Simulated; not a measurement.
# NaI: structure types compared, part 2 of 3

Which of 2 starting structures gives the lowest energy for NaI? Each is relaxed alike.

DFT PBE, scalar-relativistic, plane waves, PAW.

**7. The relaxation (candidate B)**

Input file input.yaml:

```yaml
crystal:
  lattice:
    - [-2.2145135, 2.2145135, 8.363772]
    - [2.2145135, -2.2145135, 8.363772]
    - [2.2145135, 2.2145135, -8.363772]
  atoms:
    - { symbol: Na, position: [0.25, 0.75, 0.5] }
    - { symbol: Na, position: [0.5, 0.5, 0.0] }
    - { symbol: I, position: [0.75, 0.25, 0.5] }
    - { symbol: I, position: [0.0, 0.0, 0.0] }
basis:
  ecutwfc: 420
kpoints:
  mp_grid: { grid: [8, 8, 8] }
hamiltonian:
  xc: pbe
scf:
  occupations: { method: gaussian, width: 0.02 }
output:
  forces: true
  stress: true
  eigenvalues: true
relax:
  adjacent_minimum: "off"
  f_tol: 0.01
  max_steps: 80
  cell: { stress_tol: 0.05 }
```

Launch:

```sh
dft run input.yaml --threads 1 --pin off --max-ram 2560MiB --backend cpu --events-out ev --progress --plain --runs-dir out
```

The program printed:

```text
Warning: RAYON_NUM_THREADS=1 ignored (pool sized by the plan → 1); use --threads N
basis.fft_grid_basis auto: the FFT boxes are laid along the combinations [[1, 0, 1], [0, 1, 1], [0, 0, 1]] of the cell's own vectors, 4.429, 4.429 and 8.931 Å long. The dense box has 30×30×60 points. Along the cell's own vectors, as sized, it would have 60×60×60, 4.00 times as many. Of the 16 symmetry operations that the crystal satisfies within crystal.symmetry.tolerance (time reversal apart; of a slab, those that keep its plane) the dense box along the cell's own vectors carries 16, and the one as laid loses 14 of those. basis.fft_grid_basis: typed keeps the cell's own vectors: state it where this run's energies or levels are differenced outside the engine with another run's, or held beside a run that keeps those vectors.
Engine: dft, x86_64-unknown-linux-gnu
Pseudopotentials: kind: paw
Pseudopotential: Na, paw, valence charge 9, recommended cutoff 420 eV (normal), Na.paw
Pseudopotential: I, paw, valence charge 17, recommended cutoff 420 eV (normal), I.paw
Functional definition: PBE
  parameter kappa = 0.804
  parameter beta = 0.06672455060314922
  exchange = pbe_x(kappa = kappa, mu = beta*pi^2/3)
  correlation = pbe_c(beta = beta)
Crystal: 4 atoms, lattice volume = 164.066 Å³
Basis set: ecut = 420 eV, 3275 PW (Γ), FFT grids on a1+a3, a2+a3, a3, exchange–correlation on 60×60×120 points (8 copies of the dense FFT grid, shifted against one another)
Bands: 32, of which v1, the nominal top of the filled ones, is band 26 counted from 1 (25 counted from 0)
Symmetry: 16 space group operations
Space group: I41/amd (ITA 141), of the structure as read, at distance tolerance 5.5e-5 Å
k-points: 59 of 512
Non-local potential: Na, projectors of the file, l = 0: 3, l = 1: 2, l = 2: 1
Non-local potential: I, projectors of the file, l = 0: 2, l = 1: 2, l = 2: 2, l = 3: 2
PAW form: soft (Blöchl's): semilocal exchange-correlation on the pseudo side does not see the compensation charge
PAW one-centre angular grid: Na, 110 points (default); XC on 64 Gauss nodes
PAW one-centre angular grid: I, 590 points (default); XC on 64 Gauss nodes
Initial density: superposition of atomic densities (neutral atoms: chi_scale 0, normalization atom), corrected by the library's trained network
Initial wavefunctions: pseudopotential atomic-orbital guess
Functional: x = pbe(κ = 0.804, μ = 0.2195149727645171), c = pbe(β = 0.06672455060314922)
SCF iter   1: F=—  HF=-18003.298044 eV  |F-HF|=—  |Δ(HF+E_count)|=         —  Δρ=9.46e-4  dr2=1.69e-3  ethr=1.77e-3  ⟨swp⟩=8.6  Hψ=8826  notcnv=0
preconditioner: auto → Resta (q_TF=auto, 2.253 Å⁻¹)  ε∞=2.5  [insulator: Δε(μ)=3.083 eV  Ē_g=9.566 eV  σ=0.020 eV  W_gap=1.00  n_scr=32 (ndim 8)  ℏωp=11.6 eV  f_vac=0.243  D(μ)=0.00/eV (n_scr^D=0)  ε∞_Penn≈2.5]
SCF iter   2: F=—  HF=-18003.296447 eV  |F-HF|=—  |Δ(HF+E_count)|=   1.60e-3  Δρ=5.69e-4  dr2=7.65e-4  ethr=3.25e-6  ⟨swp⟩=3.0  Hψ=4433  notcnv=0  defer=86
SCF iter   3: F=—  HF=-18003.296310 eV  |F-HF|=—  |Δ(HF+E_count)|=   1.37e-4  Δρ=3.33e-4  dr2=2.54e-4  ethr=1.47e-6  ⟨swp⟩=2.5  Hψ=3280  notcnv=0  defer=86
SCF iter   4: F=—  HF=-18003.296385 eV  |F-HF|=—  |Δ(HF+E_count)|=   7.46e-5  Δρ=8.53e-5  dr2=2.08e-5  ethr=4.89e-7  ⟨swp⟩=2.0  Hψ=3441  notcnv=0  defer=86
SCF iter   5: F=—  HF=-18003.296351 eV  |F-HF|=—  |Δ(HF+E_count)|=   3.39e-5  Δρ=4.22e-5  dr2=4.94e-6  ethr=4.00e-8  ⟨swp⟩=2.6  Hψ=2927  notcnv=0  defer=86
SCF iter   6: F=—  HF=-18003.296349 eV  |F-HF|=—  |Δ(HF+E_count)|=   1.34e-6  Δρ=1.69e-5  dr2=9.65e-7  ethr=9.50e-9  ⟨swp⟩=2.4  Hψ=2601  notcnv=0  defer=86
SCF iter   7: F=—  HF=-18003.296349 eV  |F-HF|=—  |Δ(HF+E_count)|=   2.33e-7  Δρ=8.05e-6  dr2=1.91e-7  ethr=1.85e-9  ⟨swp⟩=2.0  Hψ=2239  notcnv=0  defer=86
SCF iter   8: F=-18003.296349 eV  HF=-18003.296349 eV  |F-HF|=1.97e-9  |Δ(HF+E_count)|=   3.83e-8  Δρ=1.01e-6  dr2=4.93e-9  ethr=1.92e-10  ⟨swp⟩=10.5  Hψ=8270  notcnv=0
SCF 1 converged in 8 iterations: F = -18003.296349 eV  dr2 = 4.93e-9
relax step   1: F+E_penalty+E_count = -18003.29634911 eV  Δ(F+E_penalty+E_count) = +0.000e0 eV  max|allowed force component| = 4.405e-19 eV/Å  Δτ_max = 0.0000 Å  P = +0.080 GPa  Ω = 164.066 Å³  (8 SCF iters, dr2 threshold 1.00e-7 eV, accepted)
Crystal: 4 atoms, lattice volume = 164.999 Å³
Basis set: ecut = 420 eV, 3277 PW (Γ), FFT grids on a1+a3, a2+a3, a3, exchange–correlation on 60×60×120 points (8 copies of the dense FFT grid, shifted against one another)
Initial density: handed on by an earlier stage of this run
Initial wavefunctions: those handed on with the density
iter 1 solved again at ethr=3.39e-7 eV; its pass at ethr=3.10e-3 eV (dr2=1.76e-4 eV) is discarded
SCF iter   1: F=—  HF=-18003.297026 eV  |F-HF|=—  |Δ(HF+E_count)|=         —  Δρ=2.21e-4  dr2=1.23e-4  ethr=3.39e-7  ⟨swp⟩=3.0  Hψ=10898  notcnv=0
preconditioner: auto → Resta (q_TF=auto, 2.251 Å⁻¹)  ε∞=2.5  [insulator: Δε(μ)=3.104 eV  Ē_g=9.568 eV  σ=0.020 eV  W_gap=1.00  n_scr=34 (ndim 8)  ℏωp=11.6 eV  f_vac=0.248  D(μ)=0.00/eV (n_scr^D=0)  ε∞_Penn≈2.5]
SCF iter   2: F=—  HF=-18003.296983 eV  |F-HF|=—  |Δ(HF+E_count)|=   4.27e-5  Δρ=1.03e-4  dr2=2.75e-5  ethr=2.36e-7  ⟨swp⟩=2.0  Hψ=2418  notcnv=0
SCF iter   3: F=—  HF=-18003.296941 eV  |F-HF|=—  |Δ(HF+E_count)|=   4.25e-5  Δρ=2.60e-5  dr2=2.01e-6  ethr=5.28e-8  ⟨swp⟩=2.0  Hψ=2244  notcnv=0
SCF iter   4: F=—  HF=-18003.296941 eV  |F-HF|=—  |Δ(HF+E_count)|=   3.85e-7  Δρ=9.53e-6  dr2=1.67e-7  ethr=3.87e-9  ⟨swp⟩=2.0  Hψ=2687  notcnv=0
SCF iter   5: F=-18003.296941 eV  HF=-18003.296941 eV  |F-HF|=1.97e-8  |Δ(HF+E_count)|=   1.85e-7  Δρ=2.24e-6  dr2=1.01e-8  ethr=8.87e-11  ⟨swp⟩=7.3  Hψ=8060  notcnv=0
SCF 2 converged in 5 iterations: F = -18003.296941 eV  dr2 = 1.01e-8
relax step   2: F+E_penalty+E_count = -18003.29694135 eV  Δ(F+E_penalty+E_count) = -5.922e-4 eV  max|allowed force component| = 7.860e-19 eV/Å  Δτ_max = 0.0000 Å  P = +0.054 GPa  Ω = 164.999 Å³  energy of the carried Pulay correction = -5.495e-5 eV  (5 SCF iters, dr2 threshold 4.61e-8 eV, accepted)
Crystal: 4 atoms, lattice volume = 170.732 Å³
Basis set: ecut = 420 eV, 3373 PW (Γ), FFT grids on a1+a3, a2+a3, a3, exchange–correlation on 60×60×120 points (8 copies of the dense FFT grid, shifted against one another)
iter 1 solved again at ethr=9.69e-6 eV; its pass at ethr=3.10e-3 eV (dr2=5.04e-3 eV) is discarded
SCF iter   1: F=—  HF=-18003.300745 eV  |F-HF|=—  |Δ(HF+E_count)|=         —  Δρ=1.36e-3  dr2=4.57e-3  ethr=9.69e-6  ⟨swp⟩=2.5  Hψ=11736  notcnv=0
preconditioner: auto → Resta (q_TF=auto, 2.238 Å⁻¹)  ε∞=2.4  [insulator: Δε(μ)=3.234 eV  Ē_g=9.563 eV  σ=0.020 eV  W_gap=1.00  n_scr=34 (ndim 8)  ℏωp=11.4 eV  f_vac=0.278  D(μ)=0.00/eV (n_scr^D=0)  ε∞_Penn≈2.4]
SCF iter   2: F=—  HF=-18003.299259 eV  |F-HF|=—  |Δ(HF+E_count)|=   1.49e-3  Δρ=6.33e-4  dr2=9.50e-4  ethr=8.79e-6  ⟨swp⟩=2.0  Hψ=3070  notcnv=0
SCF iter   3: F=—  HF=-18003.299050 eV  |F-HF|=—  |Δ(HF+E_count)|=   2.09e-4  Δρ=1.60e-4  dr2=7.58e-5  ethr=1.83e-6  ⟨swp⟩=2.0  Hψ=2595  notcnv=0
SCF iter   4: F=—  HF=-18003.299065 eV  |F-HF|=—  |Δ(HF+E_count)|=   1.47e-5  Δρ=4.67e-5  dr2=7.43e-6  ethr=1.46e-7  ⟨swp⟩=2.4  Hψ=3137  notcnv=0
SCF iter   5: F=—  HF=-18003.299070 eV  |F-HF|=—  |Δ(HF+E_count)|=   5.50e-6  Δρ=1.69e-5  dr2=5.15e-7  ethr=1.43e-8  ⟨swp⟩=2.0  Hψ=3304  notcnv=0
SCF iter   6: F=—  HF=-18003.299071 eV  |F-HF|=—  |Δ(HF+E_count)|=   7.01e-7  Δρ=5.10e-6  dr2=8.85e-8  ethr=9.89e-10  ⟨swp⟩=2.0  Hψ=3397  notcnv=0
SCF iter   7: F=-18003.299071 eV  HF=-18003.299071 eV  |F-HF|=6.17e-9  |Δ(HF+E_count)|=   2.52e-7  Δρ=1.04e-6  dr2=2.94e-9  ethr=6.97e-11  ⟨swp⟩=7.9  Hψ=8324  notcnv=0
SCF 3 converged in 7 iterations: F = -18003.299071 eV  dr2 = 2.94e-9
relax step   3: F+E_penalty+E_count = -18003.29907097 eV  Δ(F+E_penalty+E_count) = -2.130e-3 eV  max|allowed force component| = 2.135e-19 eV/Å  Δτ_max = 0.0000 Å  P = -0.040 GPa  Ω = 170.732 Å³  energy of the carried Pulay correction = -3.892e-4 eV  (7 SCF iters, dr2 threshold 3.62e-8 eV, accepted)
Crystal: 4 atoms, lattice volume = 173.116 Å³
Basis set: ecut = 420 eV, 3413 PW (Γ), FFT grids on a1+a3, a2+a3, a3, exchange–correlation on 60×60×120 points (8 copies of the dense FFT grid, shifted against one another)
iter 1 solved again at ethr=1.82e-6 eV; its pass at ethr=3.10e-3 eV (dr2=9.46e-4 eV) is discarded
SCF iter   1: F=—  HF=-18003.299692 eV  |F-HF|=—  |Δ(HF+E_count)|=         —  Δρ=5.88e-4  dr2=7.78e-4  ethr=1.82e-6  ⟨swp⟩=2.6  Hψ=11357  notcnv=0
preconditioner: auto → Resta (q_TF=auto, 2.233 Å⁻¹)  ε∞=2.4  [insulator: Δε(μ)=3.240 eV  Ē_g=9.528 eV  σ=0.020 eV  W_gap=1.00  n_scr=34 (ndim 8)  ℏωp=11.3 eV  f_vac=0.289  D(μ)=0.00/eV (n_scr^D=0)  ε∞_Penn≈2.4]
SCF iter   2: F=—  HF=-18003.299480 eV  |F-HF|=—  |Δ(HF+E_count)|=   2.12e-4  Δρ=2.80e-4  dr2=1.61e-4  ethr=1.50e-6  ⟨swp⟩=2.0  Hψ=2849  notcnv=0
SCF iter   3: F=—  HF=-18003.299469 eV  |F-HF|=—  |Δ(HF+E_count)|=   1.10e-5  Δρ=6.74e-5  dr2=1.22e-5  ethr=3.09e-7  ⟨swp⟩=2.0  Hψ=2421  notcnv=0
SCF iter   4: F=—  HF=-18003.299481 eV  |F-HF|=—  |Δ(HF+E_count)|=   1.20e-5  Δρ=1.92e-5  dr2=1.29e-6  ethr=2.34e-8  ⟨swp⟩=2.4  Hψ=2962  notcnv=0
SCF iter   5: F=—  HF=-18003.299483 eV  |F-HF|=—  |Δ(HF+E_count)|=   1.90e-6  Δρ=6.94e-6  dr2=9.49e-8  ethr=2.49e-9  ⟨swp⟩=2.0  Hψ=3304  notcnv=0
SCF iter   6: F=—  HF=-18003.299483 eV  |F-HF|=—  |Δ(HF+E_count)|=   1.66e-7  Δρ=2.15e-6  dr2=1.66e-8  ethr=3.18e-11  ⟨swp⟩=7.8  Hψ=8438  notcnv=0
SCF iter   7: F=-18003.299483 eV  HF=-18003.299483 eV  |F-HF|=9.46e-10  |Δ(HF+E_count)|=   4.99e-8  Δρ=4.28e-7  dr2=5.01e-10  ethr=3.18e-11  ⟨swp⟩=5.6  Hψ=7178  notcnv=0
SCF 4 converged in 7 iterations: F = -18003.299483 eV  dr2 = 5.01e-10
relax step   4: F+E_penalty+E_count = -18003.29948292 eV  Δ(F+E_penalty+E_count) = -4.119e-4 eV  max|allowed force component| = 4.371e-19 eV/Å  Δτ_max = 0.0000 Å  P = -0.037 GPa  Ω = 173.116 Å³  energy of the carried Pulay correction = -5.274e-4 eV  (7 SCF iters, dr2 threshold 1.65e-8 eV, accepted)
Crystal: 4 atoms, lattice volume = 174.391 Å³
Basis set: ecut = 420 eV, 3421 PW (Γ), FFT grids on a1+a3, a2+a3, a3, exchange–correlation on 60×60×120 points (8 copies of the dense FFT grid, shifted against one another)
iter 1 solved again at ethr=6.43e-7 eV; its pass at ethr=3.10e-3 eV (dr2=3.34e-4 eV) is discarded
SCF iter   1: F=—  HF=-18003.299595 eV  |F-HF|=—  |Δ(HF+E_count)|=         —  Δρ=3.39e-4  dr2=2.30e-4  ethr=6.43e-7  ⟨swp⟩=3.0  Hψ=11429  notcnv=0
preconditioner: auto → Resta (q_TF=auto, 2.230 Å⁻¹)  ε∞=2.4  [insulator: Δε(μ)=3.259 eV  Ē_g=9.518 eV  σ=0.020 eV  W_gap=1.00  n_scr=34 (ndim 8)  ℏωp=11.2 eV  f_vac=0.296  D(μ)=0.00/eV (n_scr^D=0)  ε∞_Penn≈2.4]
SCF iter   2: F=—  HF=-18003.299543 eV  |F-HF|=—  |Δ(HF+E_count)|=   5.21e-5  Δρ=1.66e-4  dr2=4.99e-5  ethr=4.43e-7  ⟨swp⟩=2.0  Hψ=2470  notcnv=0
SCF iter   3: F=—  HF=-18003.299565 eV  |F-HF|=—  |Δ(HF+E_count)|=   2.18e-5  Δρ=3.62e-5  dr2=3.23e-6  ethr=9.59e-8  ⟨swp⟩=2.0  Hψ=2248  notcnv=0
SCF iter   4: F=—  HF=-18003.299570 eV  |F-HF|=—  |Δ(HF+E_count)|=   5.23e-6  Δρ=1.15e-5  dr2=3.35e-7  ethr=6.21e-9  ⟨swp⟩=2.0  Hψ=2687  notcnv=0
SCF iter   5: F=—  HF=-18003.299571 eV  |F-HF|=—  |Δ(HF+E_count)|=   8.60e-7  Δρ=2.38e-6  dr2=1.77e-8  ethr=6.45e-10  ⟨swp⟩=2.5  Hψ=2893  notcnv=0
SCF iter   6: F=-18003.299571 eV  HF=-18003.299571 eV  |F-HF|=7.75e-10  |Δ(HF+E_count)|=   7.01e-8  Δρ=5.76e-7  dr2=9.16e-10  ethr=1.91e-11  ⟨swp⟩=7.2  Hψ=8081  notcnv=0
SCF 5 converged in 6 iterations: F = -18003.299571 eV  dr2 = 9.16e-10
relax step   5: F+E_penalty+E_count = -18003.29957100 eV  Δ(F+E_penalty+E_count) = -8.808e-5 eV  max|allowed force component| = 3.049e-20 eV/Å  Δτ_max = 0.0000 Å  P = -0.013 GPa  Ω = 174.391 Å³  energy of the carried Pulay correction = -6.019e-4 eV  (6 SCF iters, dr2 threshold 9.93e-9 eV, accepted)
Basis set: ecut = 420 eV, 3421 PW (Γ), FFT grids on a1+a3, a2+a3, a3, exchange–correlation on 60×60×128 points (8 copies of the dense FFT grid, shifted against one another)
Initial wavefunctions: pseudopotential atomic-orbital guess (no wavefunctions were taken with the density)
iter 1 solved again at ethr=1.68e-6 eV; its pass at ethr=3.10e-3 eV (dr2=8.76e-4 eV) is discarded
SCF iter   1: F=—  HF=-18003.262177 eV  |F-HF|=—  |Δ(HF+E_count)|=         —  Δρ=7.35e-4  dr2=4.86e-5  ethr=1.68e-6  ⟨swp⟩=3.1  Hψ=13443  notcnv=0
preconditioner: auto → Resta (q_TF=auto, 2.230 Å⁻¹)  ε∞=2.4  [insulator: Δε(μ)=3.194 eV  Ē_g=9.479 eV  σ=0.020 eV  W_gap=1.00  n_scr=34 (ndim 8)  ℏωp=11.2 eV  f_vac=0.295  D(μ)=0.00/eV (n_scr^D=0)  ε∞_Penn≈2.4]
SCF iter   2: F=—  HF=-18003.284640 eV  |F-HF|=—  |Δ(HF+E_count)|=   2.25e-2  Δρ=3.70e-4  dr2=1.29e-5  ethr=9.35e-8  ⟨swp⟩=3.2  Hψ=3660  notcnv=0
SCF iter   3: F=—  HF=-18003.295073 eV  |F-HF|=—  |Δ(HF+E_count)|=   1.04e-2  Δρ=1.93e-4  dr2=3.35e-6  ethr=2.47e-8  ⟨swp⟩=2.0  Hψ=3066  notcnv=0
SCF iter   4: F=—  HF=-18003.299985 eV  |F-HF|=—  |Δ(HF+E_count)|=   4.91e-3  Δρ=2.24e-5  dr2=1.24e-7  ethr=6.45e-9  ⟨swp⟩=2.0  Hψ=3065  notcnv=0
SCF iter   5: F=—  HF=-18003.300049 eV  |F-HF|=—  |Δ(HF+E_count)|=   6.41e-5  Δρ=3.52e-6  dr2=2.15e-8  ethr=2.39e-10  ⟨swp⟩=2.0  Hψ=3304  notcnv=0
SCF iter   6: F=—  HF=-18003.300050 eV  |F-HF|=—  |Δ(HF+E_count)|=   7.41e-7  Δρ=1.05e-6  dr2=6.26e-9  ethr=4.13e-11  ⟨swp⟩=2.0  Hψ=3064  notcnv=0
SCF iter   7: F=—  HF=-18003.300050 eV  |F-HF|=—  |Δ(HF+E_count)|=   1.97e-8  Δρ=6.66e-7  dr2=2.62e-9  ethr=1.20e-11  ⟨swp⟩=2.0  Hψ=2256  notcnv=0
SCF iter   8: F=—  HF=-18003.300050 eV  |F-HF|=—  |Δ(HF+E_count)|=   2.99e-9  Δρ=3.53e-7  dr2=8.09e-10  ethr=5.04e-12  ⟨swp⟩=2.0  Hψ=2217  notcnv=0
SCF iter   9: F=—  HF=-18003.300050 eV  |F-HF|=—  |Δ(HF+E_count)|=  6.33e-10  Δρ=1.56e-7  dr2=1.58e-10  ethr=1.56e-12  ⟨swp⟩=2.0  Hψ=2242  notcnv=0
SCF iter  10: F=-18003.300050 eV  HF=-18003.300050 eV  |F-HF|=3.64e-12  |Δ(HF+E_count)|=  1.27e-10  Δρ=9.30e-9  dr2=2.32e-13  ethr=1.00e-12  ⟨swp⟩=5.2  Hψ=6474  notcnv=0
the search or the solves at the SCF's close seem to have found levels that the self-consistency loop had missed (the run counts 1). By its estimate they hold under 1e-12 electrons; where the run keeps them, the occupations were computed again with them
SCF 6 converged in 10 iterations: F = -18003.300050 eV  dr2 = 2.32e-13
relax step   6: F+E_penalty+E_count = -18003.30005020 eV  Δ(F+E_penalty+E_count) = -4.792e-4 eV  max|allowed force component| = 2.795e-19 eV/Å  Δτ_max = 0.0000 Å  P = -0.014 GPa  Ω = 174.391 Å³  stress off target by 2.13e-2 GPa  SCF on the basis re-selected at this cell (its energy is not comparable with the rows above)  (10 SCF iters)
basis re-selected at this cell: Δ(F+E_penalty+E_count) = -4.792e-4 eV, ΔP = -0.001 GPa vs the last step (what re-selecting the basis moved, of the pressure what is left beyond the Pulay correction that the steps carried, after the strain that the cell walked since its last selection, with what the two solves' SCF thresholds leave and, on support functions, any second-order correction that the steps lacked; it is no measure of the basis error at this ecutwfc). The dense FFT grid was sized anew with the basis: this SCF ran on 30×30×64 points, the steps before it on 30×30×60, so part of this shift can come from that change (see relax.cell in the input reference). This SCF's stress stands 2.13e-2 GPa from its target on what of the cell is left free (relax.cell.stress_tol is 5.00e-2 GPa) and its largest allowed force component is 2.80e-19 eV/Å (relax.f_tol is 1.00e-2 eV/Å): within both
SCF converged after 10 iterations
Free energy (F): -18003.300050 eV
Harris-Foulkes:  -18003.300050 eV  (|F-HF|=3.64e-12)
Internal energy: -18003.300050 eV  (E = F + TS)
E sigma→0 (E₀):  -18003.300050 eV
Fermi energy:    2.748237 eV
--- Per-component energies (eV) ---
  E_band       = -1326.274026
  E_kinetic    = 618.802443
  E_local      = -7648.577015  (includes V_loc(G=0)·N_el)
  E_nonlocal   = 49.902933
  E_hartree    = 3463.509540
  E_xc         = -334.001339
  E_vxc        = -357.220179  (∫ρ·V_xc dr)
  E_paw        = -10160.718994  (= ΣΔE_a)
  E_vpaw       = -916.201184  (= ΣTr[D̂ρ^β])
  E_aug_tail   = -0.000078  (compensation charges beyond the density's cutoff)
  E_ewald      = -3992.217541
  E_smearing   = -0.000000  (= −TS)
  E_closure    = -0.000000  (closes the sum)
  Σ components = -18003.300050   (vs F -18003.300050, Δ=0.00e0)
--- Forces (eV/Å), atoms counted from 1 ---
  atom   1  Na     0.00000000     0.00000000     0.00000000
  atom   2  Na    -0.00000000    -0.00000000     0.00000000
  atom   3  I     -0.00000000    -0.00000000     0.00000000
  atom   4  I     -0.00000000     0.00000000     0.00000000
  max |Σ_I F_I| component: 2.03e-19 eV/Å
--- Stress (GPa, compression-positive) ---
       -0.021271       0.000000       0.000000
        0.000000      -0.021271       0.000000
       -0.000000      -0.000000       0.000279
  P = ⅓ Tr σ = -0.0141 GPa (-0.141 kbar)
--- Band table (eV; the first three rows and the last of 59) ---
  k-point 0: bands = ["-49.6863", "-49.6863", "-41.7887", "-41.7887", "-41.7842", "-41.7842", "-41.7490", "-41.7490", "-41.7490", "-41.7490", "-41.7390", "-41.7389", "-21.6342", "-21.6334", "-21.5832", "-21.5832", "-21.5832", "-21.5832", "-9.5961", "-9.5143", "-0.0676", "0.9216", "0.9216", "0.9344", "0.9344", "1.0383", "4.3695", "5.8735", "7.3223", "7.6153", "8.0934", "8.3717"]
  k-point 1: bands = ["-49.6863", "-49.6863", "-41.7887", "-41.7887", "-41.7841", "-41.7841", "-41.7490", "-41.7490", "-41.7490", "-41.7490", "-41.7390", "-41.7389", "-21.6341", "-21.6333", "-21.5838", "-21.5838", "-21.5837", "-21.5837", "-9.5480", "-9.4727", "0.0402", "0.5579", "0.6085", "0.6855", "0.7127", "1.0773", "5.0050", "6.5702", "7.2434", "8.1216", "8.3683", "8.6256"]
  k-point 2: bands = ["-49.6863", "-49.6862", "-41.7887", "-41.7887", "-41.7839", "-41.7839", "-41.7490", "-41.7490", "-41.7490", "-41.7490", "-41.7389", "-41.7389", "-21.6338", "-21.6333", "-21.5850", "-21.5849", "-21.5847", "-21.5847", "-9.4357", "-9.3790", "0.0132", "0.1116", "0.1915", "0.2302", "0.3991", "1.1268", "6.0989", "6.8833", "7.2081", "8.0677", "8.8256", "8.8841"]
  k-point 58: bands = ["-49.6863", "-49.6863", "-41.7887", "-41.7887", "-41.7842", "-41.7842", "-41.7490", "-41.7490", "-41.7490", "-41.7490", "-41.7390", "-41.7390", "-21.6338", "-21.6338", "-21.5833", "-21.5833", "-21.5832", "-21.5832", "-9.5557", "-9.5557", "0.4058", "0.4058", "0.8627", "0.8627", "0.9961", "0.9961", "5.1874", "5.1874", "7.5709", "7.5709", "8.0767", "8.0767"]
--- Relaxed structure (5 steps of the walk, 5 accepted, 1 SCFs on fresh bases) ---
  F+E_penalty+E_count = -18003.30005020 eV   max|allowed force component| = 2.795e-19 eV/Å   (the final SCF, on the basis selected at the relaxed cell)
  cell:  # Å, volume = 174.3909 Å³
    - [-2.2155553910475128, 2.2155553910475128, 8.881753544136442]
    - [2.2155553910475128, -2.2155553910475128, 8.881753544136442]
    - [2.2155553910475128, 2.2155553910475128, -8.881753544136442]
  atoms:
    - { symbol: Na, position: [0.24999999999999997, 0.75, 0.5] }
    - { symbol: Na, position: [0.49999999999999994, 0.49999999999999994, -3.7673253813921696e-35] }
    - { symbol: I, position: [0.75, 0.24999999999999997, 0.5] }
    - { symbol: I, position: [1.1042934953747157e-34, 1.3948631219222877e-35, 1.2365838545014972e-34] }
```

Wall time 1.9 min (1 thread of Intel Xeon Platinum 8175M at 2.50GHz (Skylake/Cascade Lake), shared host); peak memory 0.62 GiB.

The steps of the relaxation:

```csv
step,E - E(step 1) (eV/cell),largest force component (eV/Å),pressure (GPa),volume (Å³)
1,0.0000,0.0000,0.08,164.07
2,-0.0006,0.0000,0.05,165.00
3,-0.0027,0.0000,-0.04,170.73
4,-0.0031,0.0000,-0.04,173.12
5,-0.0032,0.0000,-0.01,174.39
6,-0.0037,0.0000,-0.01,174.39
```

Step 1 is the start. Step 6 repeats the geometry before it on a plane-wave basis chosen anew for that cell, so its energy need not be comparable with the rows above.

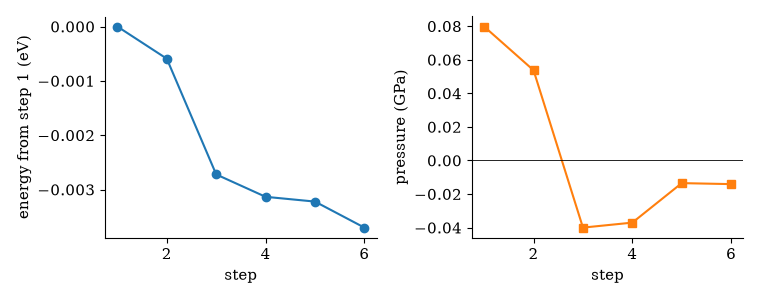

Energy and pressure along the relaxation.

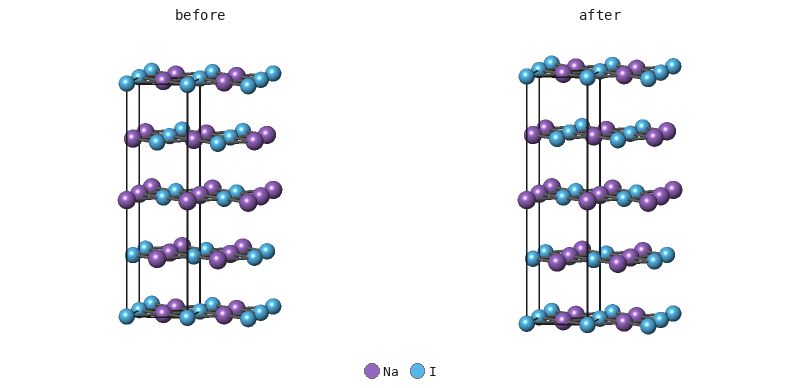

Before and after, at one scale.

Lengths and angles in the start's conventional setting:

|  | before | after | change |
| --- | --- | --- | --- |
| a (Å) | 4.429 | 4.431 | 0.0 % |
| b (Å) | 4.429 | 4.431 | 0.0 % |
| c (Å) | 16.728 | 17.764 | +6.2 % |
| volume (Å³/atom) | 41.02 | 43.60 | +6.3 % |
| shortest distance (Å) | 3.132 | 3.133 | 0.0 % |
| space group (0.01 Å) | I4_1/amd | I4_1/amd | same |

The run keeps the 16 symmetry operations of the start, so it could not have lowered the symmetry.

(Part 2 of 3 ends here.)
